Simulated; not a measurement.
# LaBr (R-3m): a single-point run

The task is a single-point run on LaBr (R-3m). The structure is shown as the input types it.

Computed with an electronic-structure code (DFT PBE, scalar-relativistic, plane waves, PAW, unless a step's input says otherwise).

5 further runs of the same task are left out: 3 that didn't finish, 2 set aside as unsound or not needed.

## 1. The system as given

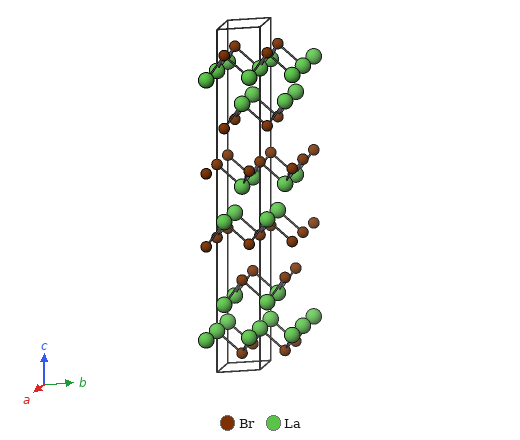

Start, viewed slightly off an axis; bromine brown, lanthanum green. 2×2×1 cells are drawn. The cell drawn here is the conventional one.

Coordinates:

```
Br La
1.0
     2.05481    1.18634   10.75120
    -2.05481    1.18634   10.75120
     0.00000   -2.37269   10.75120
Br La
2 2
Direct
  0.60653 0.60653 0.60653
  0.39347 0.39347 0.39347
  0.87933 0.87933 0.87933
  0.12067 0.12067 0.12067
```

## 2. The calculation

Input file input.yaml:

```yaml
crystal:
  lattice:
    - [2.054806452086, 1.186343058261, 10.75120356368]
    - [-2.054806452086, 1.186343058261, 10.75120356368]
    - [-4.475650967095e-34, -2.372686116472, 10.75120356369]
  atoms:
    - { symbol: Br, position: [0.6065316205804, 0.6065316205804, 0.6065316205804] }
    - { symbol: Br, position: [0.3934683794196, 0.3934683794196, 0.3934683794196] }
    - { symbol: La, position: [0.879328428922, 0.879328428922, 0.879328428922] }
    - { symbol: La, position: [0.120671571078, 0.120671571078, 0.120671571078] }
basis:
  ecutwfc: 420
  ecutrho_ratio: 4
kpoints:
  mp_grid: { grid: [6, 6, 6] }
hamiltonian:
  xc: pbe
scf:
  occupations: { method: gaussian, width: 0.05 }
  NELM: 60
  max_iter: 75
output:
  forces: true
  stress: true
```

Launch:

```
$ dft run input.yaml --threads 4 --pin off --max-ram 6144MiB --backend cpu --events-out ev --progress --plain --runs-dir out
```

Log:

```text
Error: YAML parse error: error: line 20 column 3: unknown field `NELM`, expected one of max_iter, algorithm, n_extra_bands, self_checks, convergence, lower_state_search, omitted_lower_state_checks, lower_solution_reach, mixing, occupations, eigensolver, initial_density, exx
  --> <input>:20:3
   |
18 | scf:
19 |   occupations: { method: gaussian, width: 0.05 }
20 |   NELM: 60
   |   ^ unknown field `NELM`, expected one of max_iter, algorithm, n_extra_bands, self_checks, convergence, lower_state_search, omitted_lower_state_checks, lower_solution_reach, mixing, occupations, eigensolver, initial_density, exx
21 |   max_iter: 75
22 | output:
   |
```

Run time: 0.02 s. Hardware: 4 threads of Arm Neoverse V1, shared host; peak memory 0.021 GiB.

## 3. What went wrong

Nothing was computed: the input was turned down at the start. It says: «line 20 column 3: unknown field `NELM`, expected one of max_iter, algorithm, n_extra_bands, self_checks, convergence, ...»

The key belongs to a different code's input format, or to another block.

The cure: remove the key, or give the setting under this program's own name.

## 4. What came out

| quantity | value |
| --- | --- |
| ending | refused |
| cause | a key that the program doesn't have there |

What this shows: The run has to be repeated with the input mended.
